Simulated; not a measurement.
# HfF2: the cost of one run

Program: an electronic-structure code. Level of theory: DFT r2SCAN, scalar-relativistic, plane waves, PAW. These are calculated values, not measurements.

1 further run of the same task is left out (set aside as unsound or not needed).

### 1 Starting point

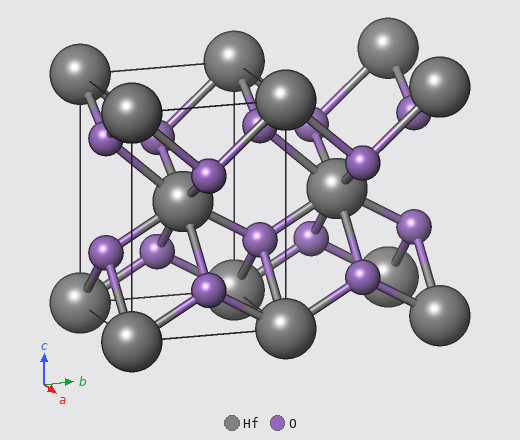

The starting structure, seen slightly off an axis (hafnium grey, oxygen purple). 1×2×1 cells are drawn. Atoms on the faces are drawn again on the opposite ones.

Coordinates:

```cif
data_structure
_symmetry_space_group_name_H-M 'P4_2/nmc:1'
_symmetry_Int_Tables_number 137
_cell_length_a 3.5768
_cell_length_b 3.5768
_cell_length_c 5.2027
_cell_angle_alpha 90.000
_cell_angle_beta 90.000
_cell_angle_gamma 90.000
_cell_volume 66.56
loop_
_atom_site_label
_atom_site_type_symbol
_atom_site_symmetry_multiplicity
_atom_site_Wyckoff_symbol
_atom_site_fract_x
_atom_site_fract_y
_atom_site_fract_z
_atom_site_occupancy
Hf1 Hf 2 a 0.50000 0.50000 0.50000 1
O1 O 4 d 0.00000 0.50000 0.69616 1
```

It goes back to an entry of the Materials Project, which need not be the stable form.

It is the result of an earlier relaxation at this level (volume 11.09 Å³/atom; gap on the mesh: 5.26 eV).

### 2 Swap O → F

The start of HfF2: fractional positions of relaxed HfO2, cell scaled by 0.962, a guess from tabulated radii.

### 3 A first look at the start (HfF2)

input.yaml reads:

```yaml
crystal:
  lattice:
    - [3.4413435282, 0.0, 0.0]
    - [0.0, 3.4413435282, 0.0]
    - [0.0, 0.0, 5.005610192]
  atoms:
    - { symbol: Hf, position: [0.5, 0.5, 0.5] }
    - { symbol: Hf, position: [0.0, 0.0, 0.0] }
    - { symbol: F, position: [0.0, 0.5, 0.6961635351] }
    - { symbol: F, position: [0.5, 0.0, 0.8038364649] }
    - { symbol: F, position: [0.5, 0.0, 0.3038364649] }
    - { symbol: F, position: [0.0, 0.5, 0.1961635351] }
basis:
  ecutwfc: 500
kpoints:
  mp_grid: { grid: [6, 6, 4] }
hamiltonian:
  xc: r2scan
scf:
  occupations: { method: gaussian, width: 0.1 }
output:
  forces: true
  stress: true
  eigenvalues: true
```

Launch:

```sh
dft run input.yaml --threads 1 --pin off --max-ram 2560MiB --backend cpu --events-out ev --progress --plain --runs-dir out
```

Q: Estimate wall time and peak memory on 1 thread of Oxide Virtual Turin-like (Zen 5), shared host.

About 14 s, with a peak of 0.55 GiB.
